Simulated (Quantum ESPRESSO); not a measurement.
# Grüneisen parameters and expansion of TePb (Fm-3m)

Aim: how the vibrations of TePb shift with volume, and the expansion that follows.

Program: Quantum ESPRESSO 7.5. Level of theory: DFT PBE+D3(BJ), scalar-relativistic, plane waves, GBRV ultrasoft pseudopotentials. Results are calculated unless marked as measured.

The experiments to compare with:

For PbTe, rocksalt (melt-grown single-crystal fragment, about 42 um across, 125 K), “Correlated local dipoles in PbTe” (2017, arxiv:1709.02863) gives, by single-crystal x-ray diffraction: lattice constant a (cubic lattice constant a at 125 K) 6.4397 ± 0.0001 Å.

For PbTe, rock salt (bulk crystal, 5 K), “Lattice Properties of PbX (X = S, Se, Te): Experimental Studies and ab initio Calculations Including Spin-Orbit Effects” (2008, arxiv:0808.3152) quotes earlier work: infrared mode (TO at Gamma) 18 cm⁻¹ [soft, strongly anharmonic mode near a ferroelectric instability].

### Step 1. Set-up

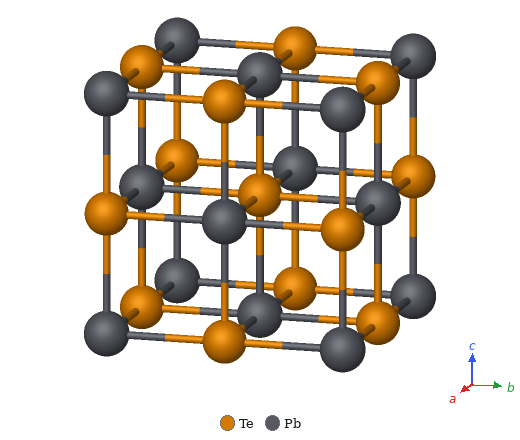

The cell as given, slightly off an axis (tellurium orange, lead dark grey). This picture shows the conventional cell, with its axes. Some periodic images of atoms are drawn too.

### Step 2. Probe on a coarse mesh

Before spending time, one coarse run tells the gap and the pressure of the starting cell.

Contents of probe.in:

```
&control
   calculation = 'scf'
   prefix = 'x'
   outdir = './tmp'
   pseudo_dir = './pseudo'
   tprnfor = .true.
   tstress = .true.
   verbosity = 'high'
/
&system
   ibrav = 0
   nat = 2
   ntyp = 2
   ecutwfc = 40.0
   ecutrho = 240.0
   occupations = 'smearing'
   smearing = 'gaussian'
   degauss = 0.01
   vdw_corr = 'grimme-d3'
   dftd3_version = 4
   dftd3_threebody = .false.
/
&electrons
   conv_thr = 1.0d-07
   mixing_beta = 0.7
   electron_maxstep = 100
/
ATOMIC_SPECIES
 Te    127.6000  Te.upf
 Pb    207.2000  Pb.upf
CELL_PARAMETERS angstrom
     0.000000000    3.231000000    3.231000000
     3.231000000    0.000000000    3.231000000
     3.231000000    3.231000000    0.000000000
ATOMIC_POSITIONS crystal
 Te     0.500000000   0.500000000   0.500000000
 Pb     0.000000000   0.000000000   0.000000000
K_POINTS automatic
 6 6 6 0 0 0
```

The run is started by

```
> OMP_NUM_THREADS=1 mpirun -n 8 pw.x -nk 8 -in probe.in > probe.out
```

Output:

```text
Program PWSCF v.7.5

     This program is part of the open-source Quantum ESPRESSO suite
     for quantum simulation of materials; please cite
         "P. Giannozzi et al., J. Phys.:Condens. Matter 21 395502 (2009);
         "P. Giannozzi et al., J. Phys.:Condens. Matter 29 465901 (2017);
         "P. Giannozzi et al., J. Chem. Phys. 152 154105 (2020);
     in publications or presentations arising from this work. More details at

     Message from routine setup:
     using ibrav=0 with symmetry is DISCOURAGED, use correct ibrav instead

     G-vector sticks info
     --------------------
     sticks:   dense  smooth     PW     G-vecs:    dense   smooth      PW
     Sum        1237     823    253                28571    15593    2637

     Using Slab Decomposition

     bravais-lattice index     =            0
     lattice parameter (alat)  =       8.6348  a.u.
     unit-cell volume          =     455.2369 (a.u.)^3
     number of atoms/cell      =            2
     number of atomic types    =            2
     number of electrons       =        20.00
     number of Kohn-Sham states=           14
     kinetic-energy cutoff     =      40.0000  Ry
     charge density cutoff     =     240.0000  Ry
     scf convergence threshold =      1.0E-07
     mixing beta               =       0.7000
     number of iterations used =            8  plain     mixing
     Exchange-correlation= SLA  PW   PBE  PBE
                           (   1   4   3   4   0   0   0)

     celldm(1)=   8.634771  celldm(2)=   0.000000  celldm(3)=   0.000000
     celldm(4)=   0.000000  celldm(5)=   0.000000  celldm(6)=   0.000000

     crystal axes: (cart. coord. in units of alat)
               a(1) = (   0.000000   0.707107   0.707107 )
               a(2) = (   0.707107   0.000000   0.707107 )
               a(3) = (   0.707107   0.707107   0.000000 )

     reciprocal axes: (cart. coord. in units 2 pi/alat)
               b(1) = ( -0.707107  0.707107  0.707107 )
               b(2) = (  0.707107 -0.707107  0.707107 )
               b(3) = (  0.707107  0.707107 -0.707107 )

     PseudoPot. # 1 for Te read from file:
     ./pseudo/Te.upf
     Pseudo is Ultrasoft + core correction, Zval =  6.0
     Using radial grid of  891 points,  5 beta functions with:
                l(1) =   0
                l(2) =   0
                l(3) =   1
                l(4) =   1
                l(5) =   2
     Q(r) pseudized with  6 coefficients,  rinner =    1.800   1.800   1.800
                                                       1.800   1.800

     PseudoPot. # 2 for Pb read from file:
     ./pseudo/Pb.upf
     Pseudo is Ultrasoft + core correction, Zval = 14.0
     Using radial grid of  899 points,  6 beta functions with:
                l(1) =   0
                l(2) =   0
                l(3) =   1
                l(4) =   1
                l(5) =   2
                l(6) =   2
     Q(r) pseudized with  6 coefficients,  rinner =    1.000   1.000   1.000
                                                       1.000   1.000

     atomic species   valence    mass     pseudopotential
     Te                6.00   127.60000     Te( 1.00)
     Pb               14.00   207.20000     Pb( 1.00)

     48 Sym. Ops., with inversion, found

                                    s                        frac. trans.

      isym =  1     identity

 cryst.   s( 1) = (     1          0          0      )
                  (     0          1          0      )
                  (     0          0          1      )

 cart.    s( 1) = (  1.0000000 -0.0000000  0.0000000 )
                  ( -0.0000000  1.0000000  0.0000000 )
                  ( -0.0000000  0.0000000  1.0000000 )

      isym =  2     180 deg rotation - cart. axis [0,0,1]

 cryst.   s( 2) = (     0          1         -1      )
                  (     1          0         -1      )
                  (     0          0         -1      )

 cart.    s( 2) = ( -1.0000000  0.0000000  0.0000000 )
                  (  0.0000000 -1.0000000  0.0000000 )
                  (  0.0000000 -0.0000000  1.0000000 )

      isym =  3     180 deg rotation - cart. axis [0,1,0]

 cryst.   s( 3) = (     0         -1          1      )
                  (     0         -1          0      )
                  (     1         -1          0      )

 cart.    s( 3) = ( -1.0000000 -0.0000000 -0.0000000 )
                  (  0.0000000  1.0000000 -0.0000000 )
                  (  0.0000000  0.0000000 -1.0000000 )

      isym =  4     180 deg rotation - cart. axis [1,0,0]

 cryst.   s( 4) = (    -1          0          0      )
                  (    -1          0          1      )
                  (    -1          1          0      )

 cart.    s( 4) = (  1.0000000  0.0000000 -0.0000000 )
                  ( -0.0000000 -1.0000000 -0.0000000 )
                  ( -0.0000000 -0.0000000 -1.0000000 )

      isym =  5     180 deg rotation - cart. axis [1,1,0]

 cryst.   s( 5) = (    -1          0          1      )
[...]
cart.    s( 5) = ( -0.0000000  1.0000000 -0.0000000 )
[...]
isym =  6     180 deg rotation - cart. axis [1,-1,0]

 cryst.   s( 6) = (     0         -1          0      )
[...]
cart.    s( 6) = (  0.0000000 -1.0000000 -0.0000000 )
[...]
isym =  7      90 deg rotation - cart. axis [0,0,-1]

 cryst.   s( 7) = (     0          1          0      )
[...]
cart.    s( 7) = (  0.0000000  1.0000000  0.0000000 )
[...]
isym =  8      90 deg rotation - cart. axis [0,0,1]

 cryst.   s( 8) = (     1          0         -1      )
[...]
cart.    s( 8) = ( -0.0000000 -1.0000000  0.0000000 )
[...]
isym =  9     180 deg rotation - cart. axis [1,0,1]

 cryst.   s( 9) = (    -1          1          0      )
[...]
cart.    s( 9) = (  0.0000000  0.0000000  1.0000000 )
[...]
isym = 10     180 deg rotation - cart. axis [-1,0,1]

 cryst.   s(10) = (     0          0         -1      )
[...]
cart.    s(10) = ( -0.0000000  0.0000000 -1.0000000 )
[...]
isym = 11      90 deg rotation - cart. axis [0,1,0]

 cryst.   s(11) = (     0          0          1      )
[...]
cart.    s(11) = ( -0.0000000 -0.0000000  1.0000000 )
[...]
isym = 12      90 deg rotation - cart. axis [0,-1,0]

 cryst.   s(12) = (     1         -1          0      )
[...]
cart.    s(12) = (  0.0000000 -0.0000000 -1.0000000 )
[...]
-9.2841  -9.2631  -9.2564  -9.2430  -9.2401  -3.7329   0.1883   5.5328
     5.6049   6.2708   9.6823  10.9148  11.0465  12.3547

     occupation numbers
     1.0000   1.0000   1.0000   1.0000   1.0000   1.0000   1.0000   1.0000
     1.0000   1.0000   0.0000   0.0000   0.0000   0.0000

          k =-0.2357-0.4714 0.4714 (  1942 PWs)   bands (ev):

    -9.2873  -9.2700  -9.2512  -9.2404  -9.2354  -3.0774  -0.8367   5.1399
     5.8155   6.1925   9.6533   9.9028  10.7201  13.8084

     occupation numbers
     1.0000   1.0000   1.0000   1.0000   1.0000   1.0000   1.0000   1.0000
     1.0000   1.0000   0.0000   0.0000   0.0000   0.0000

          k =-0.1179-0.3536 0.3536 (  1943 PWs)   bands (ev):

    -9.2803  -9.2734  -9.2496  -9.2405  -9.2401  -3.2620  -0.6294   4.8002
     6.4303   6.9217   8.9268   9.0908  11.4078  14.3735

     occupation numbers
     1.0000   1.0000   1.0000   1.0000   1.0000   1.0000   1.0000   1.0000
     1.0000   1.0000   0.0000   0.0000   0.0000   0.0000

          k = 0.0000-0.2357 0.2357 (  1943 PWs)   bands (ev):

[...]
occupation numbers
[...]
k = 0.4714 0.0000-0.0000 (  1948 PWs)   bands (ev):

[...]
occupation numbers
[...]
k =-0.1179-0.5893 0.5893 (  1941 PWs)   bands (ev):

[...]
occupation numbers
[...]
k =-0.0000-0.4714 0.4714 (  1935 PWs)   bands (ev):

[...]
occupation numbers
[...]
k =-0.7071 0.0000 0.0000 (  1964 PWs)   bands (ev):

    -9.3240  -9.2647  -9.2518  -9.2288  -9.2288  -2.8728   0.1590   2.9723
[...]
occupation numbers
     1.0000   1.0000   1.0000   1.0000   1.0000   1.0000   1.0000   1.0000
[...]
k =-0.2357-0.4714 0.7071 (  1938 PWs)   bands (ev):

    -9.2949  -9.2642  -9.2546  -9.2391  -9.2359  -3.2043  -0.3274   4.4456
[...]
occupation numbers
     1.0000   1.0000   1.0000   1.0000   1.0000   1.0000   1.0000   1.0000
     1.0000   1.0000   0.0000   0.0000   0.0000   0.0000

          k =-0.1179-0.3536 0.5893 (  1944 PWs)   bands (ev):

    -9.2983  -9.2666  -9.2474  -9.2451  -9.2322  -2.8247  -0.7047   4.1516
     4.2623   7.0521   8.9471  11.9843  12.2899  14.1121

     occupation numbers
     1.0000   1.0000   1.0000   1.0000   1.0000   1.0000   1.0000   1.0000
     1.0000   1.0000   0.0000   0.0000   0.0000   0.0000

          k =-0.7071 0.2357 0.0000 (  1940 PWs)   bands (ev):

    -9.3113  -9.2598  -9.2561  -9.2381  -9.2288  -2.7587  -0.3680   3.3060
     4.1269   6.2108  10.2692  11.7610  13.4452  13.5700

     occupation numbers
     1.0000   1.0000   1.0000   1.0000   1.0000   1.0000   1.0000   1.0000
     1.0000   1.0000   0.0000   0.0000   0.0000   0.0000

     the Fermi energy is     7.8324 ev

!    total energy              =    -190.77424832 Ry
     estimated scf accuracy    <          5.5E-09 Ry
     smearing contrib. (-TS)   =      -0.00000025 Ry
     internal energy E=F+TS    =    -190.77424806 Ry

     The total energy is F=E-TS. E is the sum of the following terms:
     one-electron contribution =     -45.93363328 Ry
     hartree contribution      =      35.15605974 Ry
     xc contribution           =     -77.83932309 Ry
     ewald contribution        =    -102.09821012 Ry
     DFT-D3 Dispersion         =      -0.05914132 Ry

     convergence has been achieved in   7 iterations

     negative rho (up, down):  1.601E-02 0.000E+00

     Forces acting on atoms (cartesian axes, Ry/au):

     atom    1 type  1   force =     0.00000000    0.00000000   -0.00000000
     atom    2 type  2   force =    -0.00000000   -0.00000000    0.00000000
     The non-local contrib.  to forces
     atom    1 type  1   force =     0.00000000    0.00000000   -0.00000000
     atom    2 type  2   force =     0.00000000    0.00000000   -0.00000000
     The ionic contribution  to forces
     atom    1 type  1   force =    -0.00000000    0.00000000   -0.00000000
     atom    2 type  2   force =    -0.00000000   -0.00000000   -0.00000000
     The local contribution  to forces
     atom    1 type  1   force =     0.00000000    0.00000000   -0.00000000
     atom    2 type  2   force =     0.00000000    0.00000000    0.00000000
     The core correction contribution to forces
     atom    1 type  1   force =     0.00000000   -0.00000000    0.00000000
     atom    2 type  2   force =     0.00000000    0.00000000    0.00000000
     The Hubbard contrib.    to forces
     atom    1 type  1   force =     0.00000000    0.00000000    0.00000000
     atom    2 type  2   force =     0.00000000    0.00000000    0.00000000
     The SCF correction term to forces
     atom    1 type  1   force =    -0.00000000    0.00000000    0.00000000
     atom    2 type  2   force =     0.00000000   -0.00000000   -0.00000000

     DFT-D3 dispersion contribution to forces:
     atom    1 type  1   force =     0.00000000    0.00000000    0.00000000
     atom    2 type  2   force =    -0.00000000   -0.00000000   -0.00000000

     Total force =     0.000000     Total SCF correction =     0.000000

     DFT-D3 dispersion Force =     0.000000

     Computing stress (Cartesian axis) and pressure

     negative rho (up, down):  1.601E-02 0.000E+00
          total   stress  (Ry/bohr**3)                   (kbar)     P=        0.35
   0.00000237   0.00000000   0.00000000            0.35        0.00        0.00
   0.00000000   0.00000237   0.00000000            0.00        0.35        0.00
   0.00000000   0.00000000   0.00000237            0.00        0.00        0.35

     kinetic stress (kbar)   6568.22      0.00      0.00
                                0.00   6568.22     -0.00
                                0.00     -0.00   6568.22

     local   stress (kbar)   3819.18     -0.00      0.00
                               -0.00   3819.18     -0.00
                                0.00     -0.00   3819.18

     nonloc. stress (kbar)    440.95     -0.00     -0.00
                               -0.00    440.95      0.00
                               -0.00     -0.00    440.95

     hartree stress (kbar)   3786.77      0.00     -0.00
                                0.00   3786.77      0.00
                               -0.00      0.00   3786.77

     exc-cor stress (kbar)  15472.35     -0.00      0.00
                               -0.00  15472.35      0.00
                                0.00      0.00  15472.35

     corecor stress (kbar) -19069.99     -0.00      0.00
                               -0.00 -19069.99     -0.00
                                0.00     -0.00 -19069.99

     ewald   stress (kbar) -10997.33      0.00      0.00
                                0.00 -10997.33      0.00
                                0.00      0.00 -10997.33

     hubbard stress (kbar)      0.00      0.00      0.00
                                0.00      0.00      0.00
                                0.00      0.00      0.00

     DFT-D   stress (kbar)    -19.81      0.00     -0.00
[...]
XDM     stress (kbar)      0.00      0.00      0.00
[...]
dft-nl  stress (kbar)      0.00      0.00      0.00
                                0.00      0.00      0.00
                                0.00      0.00      0.00

     TS-vdW  stress (kbar)      0.00      0.00      0.00
                                0.00      0.00      0.00
                                0.00      0.00      0.00

     MDB     stress (kbar)      0.00      0.00      0.00
                                0.00      0.00      0.00
                                0.00      0.00      0.00

     3D-RISM stress (kbar)      0.00      0.00      0.00
                                0.00      0.00      0.00
                                0.00      0.00      0.00

     Writing all to output data dir ./tmp/x.save/ :
     XML data file, charge density, pseudopotentials, collected wavefunctions

   JOB DONE.
```

Run time: 4.2 s. Hardware: 8 MPI ranks of Arm Neoverse N1, shared host; 32 s of CPU time.

Numbers from this step:

```yaml
volume_per_atom: 33.73 Å³
pressure: 0.03500 GPa
gap_on_the_k_mesh: 0.7052 eV
```

The start is under 0.035 GPa at this level and looks like an insulator or semiconductor on this mesh.

(Continued in part 2 of 8.)

[Logs are printed without paths, hosts, clocks, repeated set-up lines and the standing remarks that a program may print on its own settings, such as how far it seeks lower states.]

[Hosts, paths, dates, database ids (printed as entryN), source tags and the programs' standing remarks are cut or masked in the printed files.]

[A step with changed settings may run another functional than the one named; its input shows which.]

[Pressures of single members of a volume series are the stress at the run's cutoff; with an incomplete basis they can lie off −dE/dV of the same runs, and they are not shown converged.]
